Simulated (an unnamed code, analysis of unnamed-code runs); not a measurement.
# LiCl (Fm-3m): Sn_Li, q = +2

Wanted: the geometry of Sn_Li at charge +2 in LiCl (Fm-3m), and the states that it brings. We take a cell of 64 host atoms with 1 Li taken out and 1 Sn put in.

Method: plane-wave PAW DFT, r2SCAN; relaxation and single points of a defect supercell at fixed charge in a uniform background, in the unnamed code.

## (1) Set-up

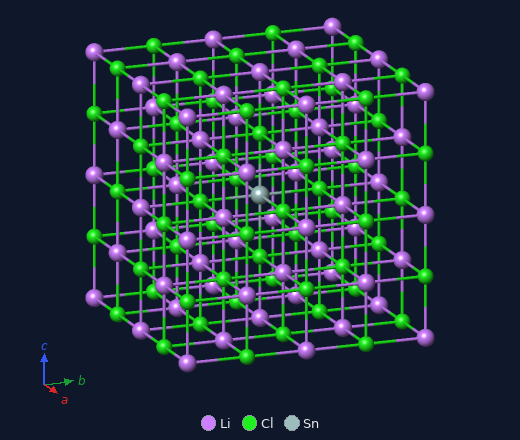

The starting structure, seen slightly off an axis (lithium purple, chlorine green, tin teal). Some periodic images of atoms are drawn too.

The cell holds 64 atoms: 31 Li, 32 Cl and 1 Sn. Cell: a = 10.224 Å, b = 10.224 Å, c = 10.224 Å, α = 90.0°, β = 90.0°, γ = 90.0°. It derives from LiCl (space group Fm-3m). Nearest the centre at fractional (0.500, 0.500, 0.500): Sn57 at 0.00 Å, Cl31 at 2.56 Å, Cl61 at 2.56 Å, Cl53 at 2.56 Å, Cl63 at 2.56 Å, Cl62 at 2.56 Å, Cl46 at 2.56 Å, Li12 at 3.61 Å. The cell carries charge +2.

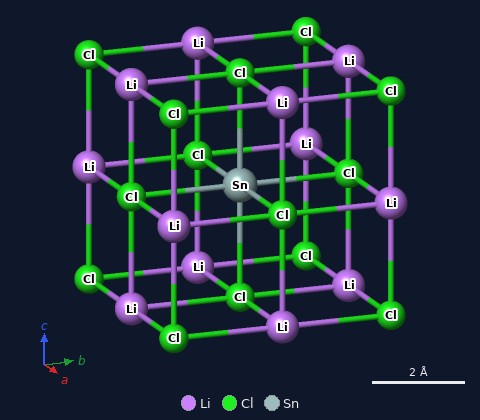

The atoms within 5 Å of the centre.

As a file:

```xyz
64
Lattice="10.2237 0.0000 0.0000 0.0000 10.2237 0.0000 0.0000 0.0000 10.2237" Properties=species:S:1:pos:R:3 pbc="T T T"
Li    0.0000    0.0000    0.0000
Li    0.0000    2.5559    2.5559
Li    2.5559    0.0000    2.5559
Li    2.5559    2.5559    0.0000
Cl    0.0000    0.0000    2.5559
Cl    0.0000    2.5559    0.0000
Cl    2.5559    0.0000    0.0000
Cl    2.5559    2.5559    2.5559
Li    0.0000    0.0000    5.1118
Li    0.0000    2.5559    7.6678
Li    2.5559    0.0000    7.6678
Li    2.5559    2.5559    5.1118
Cl    0.0000    0.0000    7.6678
Cl    0.0000    2.5559    5.1118
Cl    2.5559    0.0000    5.1118
Cl    2.5559    2.5559    7.6678
Li    0.0000    5.1118    0.0000
Li    0.0000    7.6678    2.5559
Li    2.5559    5.1118    2.5559
Li    2.5559    7.6678    0.0000
Cl    0.0000    5.1118    2.5559
Cl    0.0000    7.6678    0.0000
Cl    2.5559    5.1118    0.0000
Cl    2.5559    7.6678    2.5559
Li    0.0000    5.1118    5.1118
Li    0.0000    7.6678    7.6678
Li    2.5559    5.1118    7.6678
Li    2.5559    7.6678    5.1118
Cl    0.0000    5.1118    7.6678
Cl    0.0000    7.6678    5.1118
Cl    2.5559    5.1118    5.1118
Cl    2.5559    7.6678    7.6678
Li    5.1118    0.0000    0.0000
Li    5.1118    2.5559    2.5559
Li    7.6678    0.0000    2.5559
Li    7.6678    2.5559    0.0000
Cl    5.1118    0.0000    2.5559
Cl    5.1118    2.5559    0.0000
Cl    7.6678    0.0000    0.0000
Cl    7.6678    2.5559    2.5559
Li    5.1118    0.0000    5.1118
Li    5.1118    2.5559    7.6678
Li    7.6678    0.0000    7.6678
Li    7.6678    2.5559    5.1118
Cl    5.1118    0.0000    7.6678
Cl    5.1118    2.5559    5.1118
Cl    7.6678    0.0000    5.1118
Cl    7.6678    2.5559    7.6678
Li    5.1118    5.1118    0.0000
Li    5.1118    7.6678    2.5559
Li    7.6678    5.1118    2.5559
Li    7.6678    7.6678    0.0000
Cl    5.1118    5.1118    2.5559
Cl    5.1118    7.6678    0.0000
Cl    7.6678    5.1118    0.0000
Cl    7.6678    7.6678    2.5559
Sn    5.1118    5.1118    5.1118
Li    5.1118    7.6678    7.6678
Li    7.6678    5.1118    7.6678
Li    7.6678    7.6678    5.1118
Cl    5.1118    5.1118    7.6678
Cl    5.1118    7.6678    5.1118
Cl    7.6678    5.1118    5.1118
Cl    7.6678    7.6678    7.6678
```

Screening for the image-charge correction: ε∞ = 3.15, ε0 = 9.36, computed on the host (DFPT, PBEsol, on the LDA cell), and a cell off the functional's own equilibrium shifts the ionic part.

The cell's shortest repeat is 10.2 Å.

The run is spin-polarised, with the moment locked to 1 μB.

## (2) Relaxing the atoms, r2SCAN

Each atom starts 0.05 Å or so off its site in a random direction: a symmetric start keeps its symmetry, and would miss off-centre moves and Jahn–Teller distortions. Forces are taken at the zone centre alone. The cell holds 2 electrons fewer than the neutral one, with a uniform background that keeps it neutral on the whole. The electron count is odd, so at least one spin is unpaired; this run locks the moment at 1 μB.

The input, qp2_M1.relax_smeared/input.yaml:

```yaml
crystal:
  lattice:
    - [5.11184558, 0.0, 0.0]
    - [0.0, 5.11184558, 0.0]
    - [0.0, 0.0, 5.11184558]
  atoms:
    - { symbol: Li, position: [0.0, 0.0, 0.0] }
    - { symbol: Li, position: [0.0, 0.5, 0.5] }
    - { symbol: Li, position: [0.5, 0.0, 0.5] }
    - { symbol: Li, position: [0.5, 0.5, 0.0] }
    - { symbol: Cl, position: [0.0, 0.0, 0.5] }
    - { symbol: Cl, position: [0.0, 0.5, 0.0] }
    - { symbol: Cl, position: [0.5, 0.0, 0.0] }
    - { symbol: Cl, position: [0.5, 0.5, 0.5] }
  supercell: [2, 2, 2]
  defects: [{ substitution: { at: 56, symbol: Sn } }]
total_charge: 2
basis:
  ecutwfc: 500
  xc_grid: 2
hamiltonian:
  xc: r2scan
kpoints:
  mp_grid: { grid: [1, 1, 1] }
magnetization:
  spin_polarized: true
  initial_magnetization: 1
  spin_locking: { lock_magnetization: hard }
scf:
  occupations: { method: fermi_dirac, width: 0.01 }
  max_iter: 100
output:
  forces: true
  charged_corrections: { epsilon: 3.15, static_epsilon: 9.36 }
relax:
  f_tol: 0.01
  max_steps: 80
  random_displacement: { amplitude: 0.05, seed: 5775 }
checkpoint:
  write: "../qp2_M1.relax_smeared.run"
  compress: false
  write_wavefunctions: true
  write_every: 100000
```

Started as:

```
> dft run input.yaml --threads 4 --pin off --max-ram 14131MiB --backend cpu --events-out ev --progress --plain --runs-dir out
```

Numbers of over 12 decimals in the logs are rounded to 6 here.

Log:

```text
[... repeated set-up lines and file paths are left out, and long positions are rounded to six places ...]
Warning: This run holds its total moment fixed (magnetization.spin_locking.lock_magnetization: hard) and mixes its density by anderson or broyden (scf.mixing.algorithm, typed or taken by auto). [...]
Engine: dft, aarch64-unknown-linux-gnu
Pseudopotentials: kind: paw
Pseudopotential: Li, paw, valence charge 3, recommended cutoff 500 eV (meta_gga), Li.paw
Pseudopotential: Cl, paw, valence charge 7, recommended cutoff 500 eV (meta_gga), Cl.paw
Pseudopotential: Sn, paw, valence charge 14, recommended cutoff 500 eV (meta_gga), Sn.paw
Functional definition: r2SCAN
  parameter k0 = 0.174
  parameter k1 = 0.065
  parameter a1 = 4.9479
  exchange = r2scan_x(k0 = k0, k1 = k1, a1 = a1)
  correlation = r2scan_c
Crystal: 64 atoms, lattice volume = 1068.620 Å³
Basis set: ecut = 500 eV, 27201 PW (Γ), exchange–correlation on 150×150×150 points (8 copies of the dense FFT grid, shifted against one another)
Bands: 229, of which v1, the nominal top of the filled ones, is band 165 counted from 1 (164 counted from 0)
Symmetry: 1 space group operations
k-points: 1
Non-local potential: Li, projectors of the file, l = 0: 3, l = 1: 2, l = 2: 1
Non-local potential: Cl, projectors of the file, l = 0: 2, l = 1: 2, l = 2: 2
Non-local potential: Sn, projectors of the file, l = 0: 2, l = 1: 2, l = 2: 2, l = 3: 2
PAW form: soft (Blöchl's): semilocal exchange-correlation on the pseudo side does not see the compensation charge
PAW frozen core: Cl, regenerated for the run's functional (the file was generated under x = pbe(κ = 0.804, μ = 0.219515), c = pbe(β = 0.066725))
PAW frozen core: Sn, regenerated for the run's functional (the file was generated under x = pbe(κ = 0.804, μ = 0.219515), c = pbe(β = 0.066725))
PAW one-centre angular grid: Li, 302 points (default); XC on 327 of its mesh's 2665 points in the sphere
PAW one-centre angular grid: Cl, 302 points (default); XC on 160 Gauss nodes
PAW one-centre angular grid: Sn, 590 points (default); XC on 249 of its mesh's 2787 points in the sphere
Initial density: superposition of atomic densities (chi_scale 0.1, normalization cell, long waves kept (reshape's long-wave potential 0.20 eV rms))
Starting moments: Σ|m| = 1 μB on 64 of 64 sites
Initial wavefunctions: pseudopotential atomic-orbital guess
Functional: x = r2scan, c = r2scan; τ floored in thin density (d = 2e-4 eV/Å³)
SCF iter   1: F=—  HF=-47202.615234 eV  |F-HF|=—  |Δ(HF+E_count)|=         —  Δρ=1.97e-2 (↑1.66e-2 ↓1.97e-2)  dr2=1.05e1  dr2_τ=2.16e-2  dr2_m=7.56e-2  M=1.000 μB ∫|m|=1.060 μB  β_m=1.20  ethr=3.10e-3  ⟨swp⟩=11.0  Hψ=2896  notcnv=0  defer=64
preconditioner: auto → Resta (q_TF=auto, 2.242 Å⁻¹)  ε∞=2.8  [insulator: Δε(μ)=1.824 eV  Ē_g=13.588 eV  σ=0.010 eV  W_gap=1.00  n_scr=202 (ndim 8)  ℏωp=18.2 eV  f_vac=0.000  D(μ)=0.00/eV (n_scr^D=0)  ε∞_Penn≈2.8]
spin=Collinear: Resta preconditioning applied to the charge; magnetization (m = ρ↑ − ρ↓) channel mixes plain (no charge-response kernel on spin).
SCF iter   2: F=—  HF=-47205.769843 eV  |F-HF|=—  |Δ(HF+E_count)|=    3.15e0  Δρ=1.27e-2 (↑1.27e-2 ↓1.24e-2)  dr2=5.25e0  dr2_τ=3.45e-2  dr2_m=1.70e-3  M=1.000 μB ∫|m|=1.188 μB  β_m=1.20  ethr=3.10e-3  ⟨swp⟩=2.5  Hψ=773  notcnv=0  defer=117  κ⁻¹=1.0e0(r=1)
SCF iter   3: F=—  HF=-47205.752815 eV  |F-HF|=—  |Δ(HF+E_count)|=   1.70e-2  Δρ=4.01e-3 (↑3.11e-3 ↓4.01e-3)  dr2=5.67e-1  dr2_τ=4.82e-3  dr2_m=7.84e-3  M=1.000 μB ∫|m|=1.250 μB  β_m=1.20  ethr=1.59e-3  ⟨swp⟩=3.0  Hψ=632  notcnv=0  defer=117  κ⁻¹=4.1e-2(r=2)
SCF iter   4: F=—  HF=-47205.750324 eV  |F-HF|=—  |Δ(HF+E_count)|=   2.49e-3  Δρ=1.83e-3 (↑1.83e-3 ↓1.61e-3)  dr2=1.36e-1  dr2_τ=5.43e-4  dr2_m=2.18e-3  M=1.000 μB ∫|m|=1.200 μB  β_m=1.20  ethr=1.72e-4  ⟨swp⟩=3.0  Hψ=732  notcnv=0  defer=120  κ⁻¹=2.0e-2(r=3)
SCF iter   5: F=—  HF=-47205.759444 eV  |F-HF|=—  |Δ(HF+E_count)|=   9.12e-3  Δρ=7.43e-4 (↑7.43e-4 ↓7.21e-4)  dr2=1.48e-2  dr2_τ=1.72e-4  dr2_m=3.95e-4  M=1.000 μB ∫|m|=1.184 μB  β_m=1.20  ethr=4.12e-5  ⟨swp⟩=3.0  Hψ=622  notcnv=0  defer=120  κ⁻¹=3.4e-3(r=4)
SCF iter   6: F=—  HF=-47205.767292 eV  |F-HF|=—  |Δ(HF+E_count)|=   7.85e-3  Δρ=4.43e-4 (↑4.43e-4 ↓4.43e-4)  dr2=5.53e-3  dr2_τ=7.27e-5  dr2_m=1.16e-5  M=1.000 μB ∫|m|=1.188 μB  β_m=1.20  ethr=4.49e-6  ⟨swp⟩=2.0  Hψ=710  notcnv=0  defer=120  κ⁻¹=3.6e-4(r=5)
SCF iter   7: F=—  HF=-47205.771242 eV  |F-HF|=—  |Δ(HF+E_count)|=   3.95e-3  Δρ=1.26e-4 (↑1.26e-4 ↓1.21e-4)  dr2=3.61e-4  dr2_τ=7.02e-6  dr2_m=2.50e-5  M=1.000 μB ∫|m|=1.196 μB  β_m=1.20  ethr=1.68e-6  ⟨swp⟩=3.0  Hψ=613  notcnv=0  defer=120  κ⁻¹=4.2e-5(r=6)
SCF iter   8: F=—  HF=-47205.770229 eV  |F-HF|=—  |Δ(HF+E_count)|=   1.01e-3  Δρ=5.86e-5 (↑5.59e-5 ↓5.86e-5)  dr2=9.88e-5  dr2_τ=1.76e-6  dr2_m=7.67e-7  M=1.000 μB ∫|m|=1.191 μB  β_m=1.20  ethr=1.10e-7  ⟨swp⟩=2.0  Hψ=543  notcnv=0  defer=120  κ⁻¹=1.5e-5(r=7)
SCF iter   9: F=—  HF=-47205.770299 eV  |F-HF|=—  |Δ(HF+E_count)|=   6.94e-5  Δρ=2.44e-5 (↑2.44e-5 ↓2.16e-5)  dr2=1.32e-5  dr2_τ=2.89e-7  dr2_m=6.45e-7  M=1.000 μB ∫|m|=1.190 μB  β_m=1.20  ethr=3.00e-8  ⟨swp⟩=2.0  Hψ=548  notcnv=0  defer=120  κ⁻¹=2.8e-6(r=8)
SCF iter  10: F=—  HF=-47205.770314 eV  |F-HF|=—  |Δ(HF+E_count)|=   1.54e-5  Δρ=1.13e-5 (↑1.04e-5 ↓1.13e-5)  dr2=3.02e-6  dr2_τ=4.72e-8  dr2_m=2.24e-8  M=1.000 μB ∫|m|=1.191 μB  β_m=1.20  ethr=7.60e-10  ⟨swp⟩=4.0  Hψ=1262  notcnv=0  κ⁻¹=3.6e-7(r=8)
SCF iter  11: F=—  HF=-47205.770317 eV  |F-HF|=—  |Δ(HF+E_count)|=   2.37e-6  Δρ=5.79e-6 (↑5.79e-6 ↓5.47e-6)  dr2=8.93e-7  dr2_τ=1.22e-8  dr2_m=1.27e-8  M=1.000 μB ∫|m|=1.191 μB  β_m=1.20  ethr=7.60e-10  ⟨swp⟩=3.5  Hψ=1036  notcnv=0  κ⁻¹=1.9e-6(r=8)
SCF iter  12: F=-47205.770317 eV  HF=-47205.770317 eV  |F-HF|=3.34e-9  |Δ(HF+E_count)|=   7.70e-7  Δρ=1.22e-6 (↑1.22e-6 ↓1.22e-6)  dr2=5.52e-8  dr2_τ=7.06e-10  dr2_m=8.59e-10  M=1.000 μB ∫|m|=1.191 μB  ethr=2.72e-10  ⟨swp⟩=3.0  Hψ=1022  notcnv=0
SCF 1 converged in 12 iterations: F = -47205.770317 eV  dr2 = 5.52e-8
  greatest PAW one-centre occupation: 0.999 electrons in one spin orbital (limit 2), on the Li atom at site 34 (counted from 0), in its partial waves of l = 0
relax step   1: F+E_penalty+E_count = -47205.77031744 eV  Δ(F+E_penalty+E_count) = +0.000e0 eV  max|allowed force component| = 7.229e-1 eV/Å  Δτ_max = 0.0000 Å  (12 SCF iters, dr2 threshold 2.50e-6 eV, accepted)
[... the SCF cycles and remarks between the steps are left out from here to the last step ...]
relax step   2: F+E_penalty+E_count = -47206.67931022 eV  Δ(F+E_penalty+E_count) = -9.090e-1 eV  max|allowed force component| = 2.981e-1 eV/Å  Δτ_max = 0.1982 Å  (8 SCF iters, dr2 threshold 3.27e-5 eV, accepted)
relax step   3: F+E_penalty+E_count = -47206.87888058 eV  Δ(F+E_penalty+E_count) = -1.996e-1 eV  max|allowed force component| = 1.746e-1 eV/Å  Δτ_max = 0.1011 Å  (8 SCF iters, dr2 threshold 5.55e-6 eV, accepted)
relax step   4: F+E_penalty+E_count = -47206.89084182 eV  Δ(F+E_penalty+E_count) = -1.196e-2 eV  max|allowed force component| = 5.216e-3 eV/Å  Δτ_max = 0.0219 Å  (7 SCF iters, dr2 threshold 5.18e-6 eV, accepted)
iter 1 solved again at ethr=1.14e-10 eV; its pass at ethr=3.10e-3 eV (dr2=3.74e-7 eV) is discarded
SCF iter   1: F=—  HF=-47206.890841 eV  |F-HF|=—  |Δ(HF+E_count)|=         —  Δρ=4.02e-6 (↑4.02e-6 ↓4.02e-6)  dr2=3.74e-7  dr2_τ=1.46e-8  dr2_m=1.83e-9  M=1.000 μB ∫|m|=1.192 μB  β_m=1.20  ethr=1.14e-10  ⟨swp⟩=1.0  Hψ=1276  notcnv=0  defer=117
SCF iter   2: F=—  HF=-47206.890842 eV  |F-HF|=—  |Δ(HF+E_count)|=   2.02e-7  Δρ=2.99e-6 (↑2.97e-6 ↓2.99e-6)  dr2=2.15e-7  dr2_τ=7.73e-9  dr2_m=6.69e-11  M=1.000 μB ∫|m|=1.192 μB  β_m=1.20  ethr=1.14e-10  ⟨swp⟩=1.5  Hψ=342  notcnv=0  defer=117  κ⁻¹=1.0e0(r=1)
SCF iter   3: F=—  HF=-47206.890842 eV  |F-HF|=—  |Δ(HF+E_count)|=   2.64e-7  Δρ=6.01e-7 (↑6.01e-7 ↓5.83e-7)  dr2=1.69e-8  dr2_τ=3.15e-10  dr2_m=4.92e-10  M=1.000 μB ∫|m|=1.192 μB  β_m=1.20  ethr=3.04e-11  ⟨swp⟩=2.0  Hψ=1369  notcnv=0  κ⁻¹=2.1e-2(r=2)
SCF iter   4: F=-47206.890842 eV  HF=-47206.890842 eV  |F-HF|=5.82e-10  |Δ(HF+E_count)|=   9.15e-9  Δρ=3.09e-7 (↑3.09e-7 ↓2.84e-7)  dr2=5.13e-9  dr2_τ=3.35e-11  dr2_m=4.37e-11  M=1.000 μB ∫|m|=1.192 μB  ethr=5.15e-12  ⟨swp⟩=2.5  Hψ=797  notcnv=0
SCF 5 converged in 4 iterations: F = -47206.890842 eV  dr2 = 5.13e-9
relax step   5: F+E_penalty+E_count = -47206.89084189 eV  Δ(F+E_penalty+E_count) = -6.646e-8 eV  max|allowed force component| = 5.254e-3 eV/Å  Δτ_max = 0.0000 Å  (4 SCF iters, accepted)
NSCF: frozen V_eff on 1 k-points
the band table was solved once a step of the walk had ended and its energy, with any forces and stress, was formed, with the checks that follow a solve (2400 applications of the Hamiltonian). They found nothing against the state; [...]
iter 1 solved again at ethr=1.63e-12 eV; its pass at ethr=3.10e-3 eV (dr2=5.38e-9 eV) is discarded
SCF iter   1: F=—  HF=-47206.890842 eV  |F-HF|=—  |Δ(HF+E_count)|=         —  Δρ=3.09e-7 (↑3.09e-7 ↓2.85e-7)  dr2=5.09e-9  dr2_τ=3.34e-11  dr2_m=4.40e-11  M=1.000 μB ∫|m|=1.192 μB  β_m=1.20  ethr=1.63e-12  ⟨swp⟩=2.0  Hψ=1544  notcnv=0
SCF iter   2: F=-47206.890842 eV  HF=-47206.890842 eV  |F-HF|=3.49e-10  |Δ(HF+E_count)|=  1.31e-10  Δρ=2.13e-7 (↑2.07e-7 ↓2.13e-7)  dr2=2.54e-9  dr2_τ=1.63e-11  dr2_m=2.24e-12  M=1.000 μB ∫|m|=1.192 μB  ethr=1.55e-12  ⟨swp⟩=2.0  Hψ=705  notcnv=0
SCF 6 converged in 2 iterations: F = -47206.890842 eV  dr2 = 2.54e-9
NSCF: frozen V_eff on 1 k-points
the band table was solved once a step of the walk had ended and its energy, with any forces and stress, was formed, with the checks that follow a solve (1719 applications of the Hamiltonian). They found nothing against the state; [...]
SCF converged after 2 iterations
Stability not checked: this state was not tested for a lower state beside it, because the mixer in use, unlike msr1, does not test its closes by its own steps (another_mixer; see scf.mixing.algorithm and scf.lower_state_search)
Magnetization: 1.0000 μB (165.0000 up, 164.0000 down)
Absolute magnetization: 1.1263 μB (∫|ρ↑−ρ↓|, with the PAW one-centre terms)
Spin contamination: 0.0015 ħ² per cell (⟨S²⟩ above its minimum at these occupations)
Per-site moments (μB) at R_I (Å): [(0.000182366, 1.059229), (-1.8633861686017217e-5, 1.041003), (-1.86658462825199e-5, 1.041295), [... 61 left out ...]
Free energy (F): -47206.890842 eV
Harris-Foulkes:  -47206.890842 eV  (|F-HF|=3.49e-10)
Internal energy: -47206.890842 eV  (E = F + TS)
E sigma→0 (E₀):  -47206.890842 eV
Fermi energy:    3.714360 (↑ 5.571406, ↓ 2.869274) eV
--- Per-component energies (eV) ---
  E_band       = -3542.693780
  E_kinetic    = 6026.671016
  E_local      = -11629.672146  (includes V_loc(G=0)·N_el)
  E_nonlocal   = -159.049892
  E_hartree    = 3783.359953
  E_xc         = -4044.679683
  E_vxc        = -4895.681102  (∫ρ·V_xc dr)
  E_paw        = -26168.324055  (= ΣΔE_a)
  E_vpaw       = -712.585009  (= ΣTr[D̂ρ^β])
  E_aug_tail   = -0.002143  (compensation charges beyond the density's cutoff)
  E_vtau       = 260.905365  (kinetic-family band-sum trace: ∫τ·v_τ [+ j·A + Jᵃ·Aᵃ] dr)
  E_ewald      = -15011.564194
  E_core_change = -3.629698  (= ΣΔE_core)
  E_smearing   = -0.000000  (= −TS)
  E_closure    = -0.000000  (closes the sum)
  E_deformation_potential = 23.511720  (in the stress; not in F)
  Σ components = -47206.890842   (vs F -47206.890842, Δ=0.00e0)
--- Forces (eV/Å), atoms counted from 1 ---
  atom   1  Li     0.00002266     0.00129631     0.00100306
  atom   2  Li    -0.00052110     0.00252427     0.00147748
  [... 9 atoms left out ...]
  atom  12  Li    -0.00085917    -0.00119971    -0.00166928
  [... 18 atoms left out ...]
  atom  31  Cl     0.00070887    -0.00016879    -0.00020340
  [... 2 atoms left out ...]
  atom  34  Li     0.00005012    -0.00032342    -0.00099889
  [... 7 atoms left out ...]
  atom  42  Li    -0.00095975     0.00008347     0.00056309
  [... 3 atoms left out ...]
  atom  46  Cl     0.00017314     0.00066635    -0.00017696
  [... 6 atoms left out ...]
  atom  53  Cl     0.00000572    -0.00077010     0.00100573
  [... 3 atoms left out ...]
  atom  57  Sn     0.00069815     0.00006985    -0.00035232
  [... 3 atoms left out ...]
  atom  61  Cl    -0.00001371    -0.00026488    -0.00139700
  atom  62  Cl    -0.00020876    -0.00003308     0.00013357
  atom  63  Cl    -0.00129382     0.00013282    -0.00049191
  [... 1 atom left out ...]
  max |Σ_I F_I| component: 8.72e-3 eV/Å
--- Charged-cell corrections in eV (Makov–Payne, q = +2.000 e, ε = 9.360) ---
  F (periodic)     = -47206.890842  (uncorrected; the corrections below are reported, never added to it)
  E_corr1          = +0.853892  (monopole, q²α_M/2εL)
  F Makov-Payne    = -47206.036950  (F + E_corr1; no measured alignment; for a localised charge, not one spread in a band: unchecked)
  no potential alignment in this run, which stands beside a crystal: run the host's input off dft write-host-input, and read the two finished runs by dft place-levels (neither reads a slab, a wire or a sheet, whose cell leaves a vacuum)
--- Band table (eV) ---
  k-point 0 ↑: bands = ["-43.1171", "-43.1169", "-43.1169", "-42.9194", [... 221 left out ...] "12.6633", "12.6810", "12.6872", "12.6873"]
  k-point 0 ↓: bands = ["-43.1114", "-43.1112", "-43.1111", "-42.9195", [... 221 left out ...] "12.6779", "12.6828", "12.6957", "12.6959"]
--- Relaxed structure (5 steps of the walk, 5 accepted, 0 SCFs on fresh bases) ---
  F+E_penalty+E_count = -47206.89084189 eV   max|allowed force component| = 5.254e-3 eV/Å
  atoms:
    - { symbol: Li, position: [-0.000459, 0.000189, -0.000114] }
    - { symbol: Li, position: [-0.000344, 0.247186, 0.246919] }
    [... 9 atoms left out ...]
    - { symbol: Li, position: [0.235800, 0.236650, 0.500228] }
    [... 18 atoms left out ...]
    - { symbol: Cl, position: [0.247156, 0.500412, 0.500087] }
    [... 2 atoms left out ...]
    - { symbol: Li, position: [0.499538, 0.236534, 0.236323] }
    [... 7 atoms left out ...]
    - { symbol: Li, position: [0.499639, 0.236513, 0.763806] }
    [... 3 atoms left out ...]
    - { symbol: Cl, position: [0.499503, 0.247978, 0.500048] }
    [... 6 atoms left out ...]
    - { symbol: Cl, position: [0.499497, 0.500441, 0.247641] }
    [... 3 atoms left out ...]
    - { symbol: Sn, position: [0.499530, 0.500358, 0.500030] }
    [... 3 atoms left out ...]
    - { symbol: Cl, position: [0.499523, 0.500419, 0.752417] }
    - { symbol: Cl, position: [0.499540, 0.752725, 0.500040] }
    - { symbol: Cl, position: [0.751924, 0.500342, 0.500056] }
    [... 1 atom left out ...]
```

The job ended after 2.5 min (4 threads of Arm Neoverse V1, shared host; peak memory 2.3 GiB; 9.8 min of CPU time).

(Continued in part 2 of 2.)

[Logs are printed without paths, hosts, clocks, repeated set-up lines and the standing remarks that a program may print on its own settings, such as how far it seeks lower states.]

[Hosts, paths, dates, database ids (printed as entryN), source tags and the programs' standing remarks are cut or masked in the printed files.]

[A defect's name tells the site on which it was built; relaxed atoms can leave that site.]

[For some hosts the program warned that the k-mesh of the response run may be too coarse for force constants and the static dielectric constant; such warnings are not shown here.]
